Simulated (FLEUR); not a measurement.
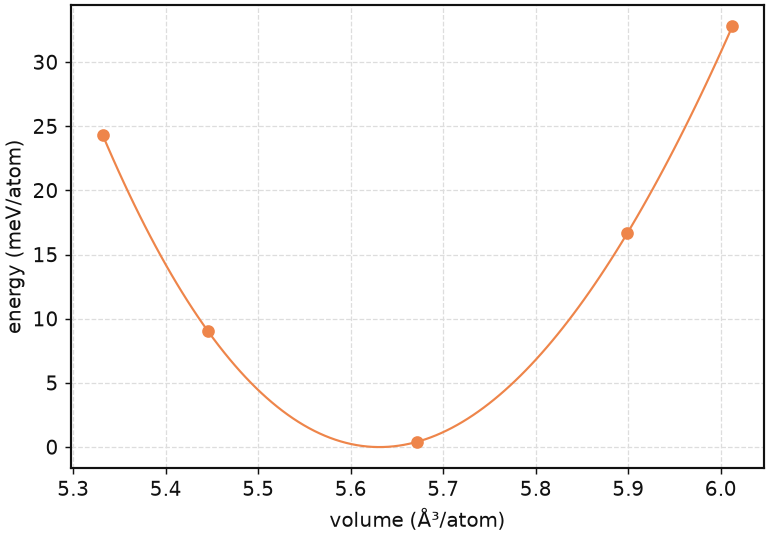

The picture above shows the energy against volume for C, space group P6_3/mmc (No. 194).

Structure:
```cif
data_structure
_symmetry_space_group_name_H-M 'P 1'
_symmetry_Int_Tables_number 1
_cell_length_a 2.5221
_cell_length_b 2.5221
_cell_length_c 4.1186
_cell_angle_alpha 90.000
_cell_angle_beta 90.000
_cell_angle_gamma 120.000
_cell_volume 22.69
loop_
_atom_site_label
_atom_site_type_symbol
_atom_site_fract_x
_atom_site_fract_y
_atom_site_fract_z
_atom_site_occupancy
C1 C 0.66667 0.33333 0.93750 1
C2 C 0.33333 0.66667 0.43750 1
C3 C 0.66667 0.33333 0.56250 1
C4 C 0.33333 0.66667 0.06250 1
```

How it was computed, with FLEUR MaX-R8.1 (later development tree): all-electron LAPW DFT, no spin polarisation; energies at scaled volumes of the given cell, shape and fractions fixed, counted from the fit's minimum, third-order Birch-Murnaghan fit. Level: PBEsol.

k mesh 12×12×7; occupations Fermi–Dirac; smearing width 0.05 eV; potentials all electron; program settings basis FLAPW, kmax 5.5 1/bohr.

This calculation gives: equilibrium volume 5.63 Å³/atom and bulk modulus 450 GPa.

Now the level changes from PBEsol to Xalpha. Predict the effect.

The equilibrium volume rises from 5.63 to 5.77 Å³/atom (+2.5 %) and the bulk modulus falls from 450 to 423 GPa (−6.0 %).

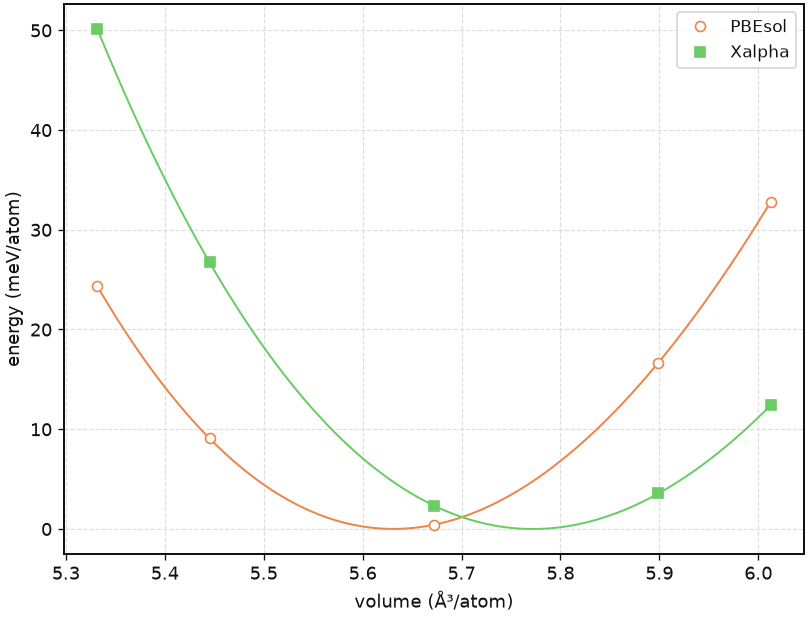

The two results together.

For both, limits of the calculation: shape and atomic fractions are frozen while scaling, which makes layered, chain and framework solids too stiff.

V0 and the bulk modulus come from third-order Birch–Murnaghan fits.
